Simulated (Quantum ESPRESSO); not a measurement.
# Magnetic state of FePt3 (Isoferroplatinum) from several starts, part 2 of 2

Aim: find out which collinear order of FePt3 (Isoferroplatinum) costs least.

Quantum ESPRESSO 7.5; PBEsol; plane waves with GBRV 1.5 PBEsol potentials, no spin-orbit coupling.

So far, absolute magnetization (μB): step 2 (run 1, typed as ferro +) 4.37.

**4. Run 3, typed as antiferro q=(0,0,1/2) +−**

The cell is doubled to 8 atoms to hold this order.

File pw.in:

```
&CONTROL
  calculation = 'scf'
  prefix = 'pwscf'
  outdir = './tmp'
  pseudo_dir = './pseudo'
  disk_io = 'nowf'
/
&SYSTEM
  ibrav = 0
  nat = 8
  ntyp = 3
  ecutwfc = 40
  ecutrho = 280
  nbnd = 79
  occupations = 'smearing'
  smearing = 'fd'
  degauss = 0.00734986
  nspin = 2
  starting_magnetization(1) = 0.175
  starting_magnetization(2) = -0.175
  starting_magnetization(3) = 0
/
&ELECTRONS
  conv_thr = 1.6d-08
  electron_maxstep = 150
  mixing_beta = 0.3
/
ATOMIC_SPECIES
Fe1    55.8450 fe_pbesol_v1.5.uspp.F.UPF
Fe2    55.8450 fe_pbesol_v1.5.uspp.F.UPF
Pt    195.0840 pt_pbesol_v1.4.uspp.F.UPF
CELL_PARAMETERS angstrom
   3.8640000000    0.0000000000    0.0000000000
   0.0000000000    3.8640000000    0.0000000000
   0.0000000000    0.0000000000    7.7280000000
ATOMIC_POSITIONS crystal
Fe1     0.0000000000    0.0000000000    0.0000000000
Fe2     0.0000000000    0.0000000000    0.5000000000
Pt      0.0000000000    0.5000000000    0.2500000000
Pt      0.0000000000    0.5000000000    0.7500000000
Pt      0.5000000000    0.0000000000    0.2500000000
Pt      0.5000000000    0.0000000000    0.7500000000
Pt      0.5000000000    0.5000000000    0.0000000000
Pt      0.5000000000    0.5000000000    0.5000000000
K_POINTS automatic
8 8 4 0 0 0
```

Run with:

```bash
> OMP_NUM_THREADS=1 mpirun -n 4 pw.x -nk 4 -in pw.in > pw.out
```

Log:

```text
     [... lines left out ...]
Program PWSCF v.7.5 starts
     [... lines left out ...]
     number of atoms/cell      =            8
     [... lines left out ...]
     number of electrons       =       128.00
     number of Kohn-Sham states=           79
     kinetic-energy cutoff     =      40.0000  Ry
     charge density cutoff     =     280.0000  Ry
     scf convergence threshold =      1.6E-08
     [... lines left out ...]
     16 Sym. Ops., with inversion, found
     [... lines left out ...]
     number of k points=    45  Fermi-Dirac smearing, width (Ry)=  0.0073
     [... lines left out ...]
     iteration # 20     ecut=    40.00 Ry     beta= 0.30
     [... lines left out ...]
     Magnetic moment per site  (integrated on atomic sphere of radius R)
     atom   1 (R=0.292)  charge= 14.7473  magn=  3.3037
     atom   2 (R=0.292)  charge= 14.7473  magn= -3.3037
     atom   3 (R=0.292)  charge= 13.9637  magn= -0.0000
     atom   4 (R=0.292)  charge= 13.9637  magn= -0.0000
     atom   5 (R=0.292)  charge= 13.9637  magn= -0.0000
     atom   6 (R=0.292)  charge= 13.9637  magn= -0.0000
     atom   7 (R=0.292)  charge= 13.9671  magn=  0.1503
     atom   8 (R=0.292)  charge= 13.9671  magn= -0.1504
     [... lines left out ...]
     the Fermi energy is    21.3698 ev
!    total energy              =   -1763.84115415 Ry
     estimated scf accuracy    <          9.5E-09 Ry
     smearing contrib. (-TS)   =      -0.01691339 Ry
     [... lines left out ...]
     total magnetization       =    -0.00 Bohr mag/cell
     absolute magnetization    =     7.33 Bohr mag/cell
     convergence has been achieved in  20 iterations
```

The job ended after 2.5 min (4 MPI ranks of Intel Xeon Platinum 8488C (Sapphire Rapids), shared host; peak memory 0.95 GiB).

Spin moment in the atom's sphere by atom:

| atom | spin moment in the atom's sphere (μB) |
| --- | --- |
| Fe1 | 3.30 |
| Fe2 | -3.30 |
| Pt3 | 0.00 |
| Pt4 | 0.00 |
| Pt5 | 0.00 |
| Pt6 | 0.00 |
| Pt7 | 0.15 |
| Pt8 | -0.15 |

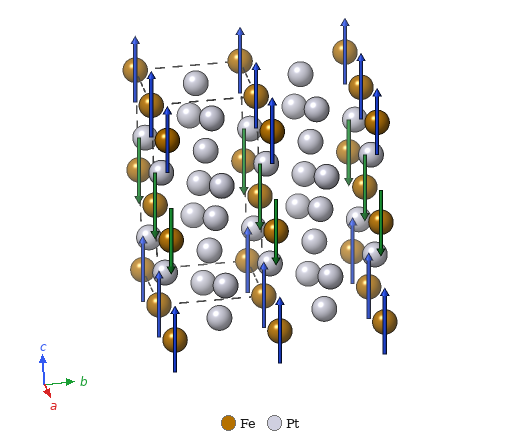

Spin moment in the atom's sphere as arrows, the longest 3.30 μB. Up and down stand for the sign. Arrows give size and sign along the axis of quantisation, drawn up and down the page. The two directions have two colours. 2×2×1 cells are drawn. Some periodic images of atoms are drawn too.

Read from the output:

| Property | Result |
| --- | --- |
| smearing term TS | 0.2301 eV |
| magnetization | 0 μB |
| absolute magnetization | 7.329 μB |
| final state | antiferromagnetic |

**5. Run 4 (no spin polarisation)**

File pw.in:

```
&CONTROL
  calculation = 'scf'
  prefix = 'pwscf'
  outdir = './tmp'
  pseudo_dir = './pseudo'
  disk_io = 'nowf'
/
&SYSTEM
  ibrav = 0
  nat = 4
  ntyp = 2
  ecutwfc = 40
  ecutrho = 280
  nbnd = 42
  occupations = 'smearing'
  smearing = 'fd'
  degauss = 0.00734986
/
&ELECTRONS
  conv_thr = 8d-09
  electron_maxstep = 150
  mixing_beta = 0.3
/
ATOMIC_SPECIES
Fe     55.8450 fe_pbesol_v1.5.uspp.F.UPF
Pt    195.0840 pt_pbesol_v1.4.uspp.F.UPF
CELL_PARAMETERS angstrom
   3.8640000000    0.0000000000    0.0000000000
   0.0000000000    3.8640000000    0.0000000000
   0.0000000000    0.0000000000    3.8640000000
ATOMIC_POSITIONS crystal
Fe      0.0000000000    0.0000000000    0.0000000000
Pt      0.0000000000    0.5000000000    0.5000000000
Pt      0.5000000000    0.0000000000    0.5000000000
Pt      0.5000000000    0.5000000000    0.0000000000
K_POINTS automatic
8 8 8 0 0 0
```

Log:

```text
     [... lines left out ...]
Program PWSCF v.7.5 starts
     [... lines left out ...]
     number of atoms/cell      =            4
     [... lines left out ...]
     number of electrons       =        64.00
     number of Kohn-Sham states=           42
     kinetic-energy cutoff     =      40.0000  Ry
     charge density cutoff     =     280.0000  Ry
     scf convergence threshold =      8.0E-09
     [... lines left out ...]
     48 Sym. Ops., with inversion, found
     [... lines left out ...]
     number of k points=    35  Fermi-Dirac smearing, width (Ry)=  0.0073
     [... lines left out ...]
     iteration # 22     ecut=    40.00 Ry     beta= 0.30
     [... lines left out ...]
     the Fermi energy is    21.1966 ev
!    total energy              =    -881.84023084 Ry
     estimated scf accuracy    <          1.5E-09 Ry
     smearing contrib. (-TS)   =      -0.02070489 Ry
     [... lines left out ...]
     convergence has been achieved in  22 iterations
```

It took 15 s on 4 MPI ranks; peak memory 0.39 GiB.

Read from the output:

- smearing term TS: 0.2817 eV
- final state: non-magnetic (no spin polarisation)

**6. Ranking**

An order is kept where moments of 0.15 μB or more survive with the typed signs; meshes match where a doubled cell samples the same k points as the first cell.

Orders:

| start | final state | typed order kept | energy over the lowest (meV a seeded atom) | largest site moment (μB) | net moment (μB a cell of the first run) | mesh matched | CPU time (s) |
| --- | --- | --- | --- | --- | --- | --- | --- |
| ferro + | ferromagnetic | yes | 86.61 | 3.255 | 4.194 | yes | 93.11 |
| antiferro q=(0,1/2,1/2) +- | antiferromagnetic | yes | 0 | 3.281 | 0 | yes | 719.7 |
| antiferro q=(0,0,1/2) +- | antiferromagnetic | yes | 16.52 | 3.304 | 0 | yes | 594.4 |
| no spin polarisation | non-magnetic | - | 1110 | 0 | 0 | yes | 59.05 |

**7. Couplings from the energies**

E = −Σ J e·e over ordered pairs of unit vectors, so each pair counts twice. As many shells are taken as there are differences of energy, so the couplings are solved for and no residual tests the model; further shells are folded in, and shells whose pairs keep their relative signs in all orders cancel and are not probed. Couplings from the energies:

| pair | distance (Å) | neighbours an atom | J (meV) |
| --- | --- | --- | --- |
| Fe-Fe | 3.864 | 6 | -4.131 |
| Fe-Fe | 5.465 | 12 | -3.348 |

**8. What came out**

```
lowest state found                                                     : antiferromagnetic (from antiferro q=(0,1/2,1/2) +-)
largest site moment                                                    : 3.28 μB
next state with moments                                                : antiferromagnetic, 16.5 meV a seeded atom higher
state without moments                                                  : 1110 meV a seeded atom higher
J of the weightiest shell (Fe-Fe, 5.46 Å; E = −Σ J e·e, ordered pairs) : -3.35 meV
```

In words: Forming the moments gains more than four times the spread of the orders, as local moments do. The smearing terms TS of the orders run from 109 to 144 meV a seeded atom, so the differences would change at a smaller width: an order with a larger TS is lowered more by the smearing. The largest moment changes by 1.5 % between the kept orders, as for well localised moments. This is the lowest of 4 collinear or spinless starts, no proof of the ground state. Energies are free energies at an electronic temperature of 1160 K, which lowers moments and differences where the moments are itinerant.

[Logs and program files are shortened in this print: banners, set-up blocks, solver, clock and traceback lines can be left out without a mark of their own.]

[Logs are printed without paths, hosts, clocks, repeated set-up lines and the standing remarks that a program may print on its own settings, such as how far it seeks lower states.]

[Hosts, paths, dates, database ids (printed as entryN), source tags and the programs' standing remarks are cut or masked in the printed files.]

[Where a cell is said to come from a database of computed structures, the database is the Materials Project.]
